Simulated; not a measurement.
# ⁷Li MAS spectrum of paramagnetic Li₂FeP₂O₇ at two spinning rates

Li₂FeP₂O₇ in the monoclinic space group P2. Its Fe ions each carry a spin of 2, and some of their spin density reaches the other nuclei. That density was computed with PBEsol (U = 4 eV on Fe), relaxed atoms and all moments parallel, and scaled down to the polarisation that a field gives above the ordering temperature, as S(S + 1)/(T − θ), with θ set to zero, which leaves the size of the shifts rough. The spread of the sidebands comes from the dipole fields of the ions. The spectra are drawn for 4.7 T (77.8 MHz) and 298 K, with lines of a set width; real ones are often much broader and then run together.

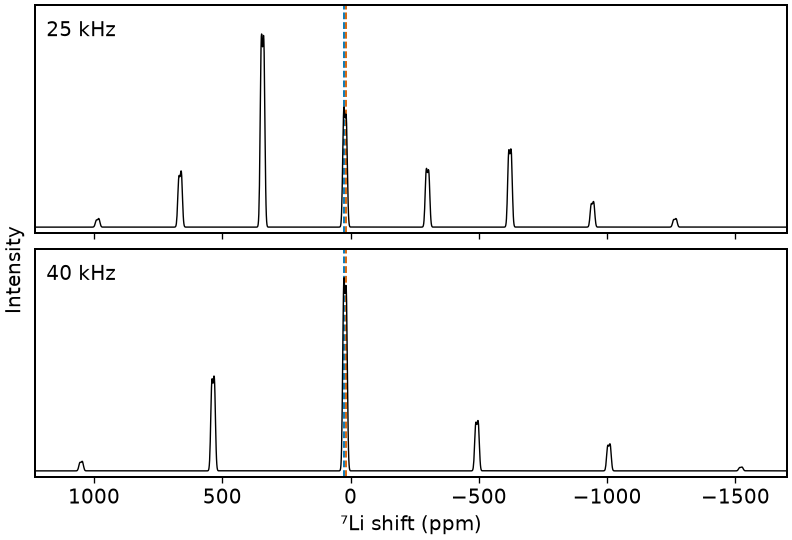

The isotropic lines stand at 27 ppm (Li(1)) and 17 ppm (Li(2)) (dashed) in both spectra. All others are sidebands, 321 ppm apart at 25 kHz and 514 ppm at 40 kHz, so they move when the rate changes and give themselves away. Faster spinning also leaves fewer of them. Orbital shifts and those from an anisotropic g aren't included. The moment is taken as spin alone, though Fe in this state can carry an orbital part. Quadrupolar couplings are left out too. The structure is taken as given: this run doesn't tell whether it is the form that the compound takes at room conditions.

Measured cost: 80 s on 4 threads of Arm Neoverse V2, shared host (SCF and fields at the nuclei, PBEsol+U, spin-polarised, Li2FeP2O7, 24 atoms, k-mesh 3×5×3, cutoff 420 eV).
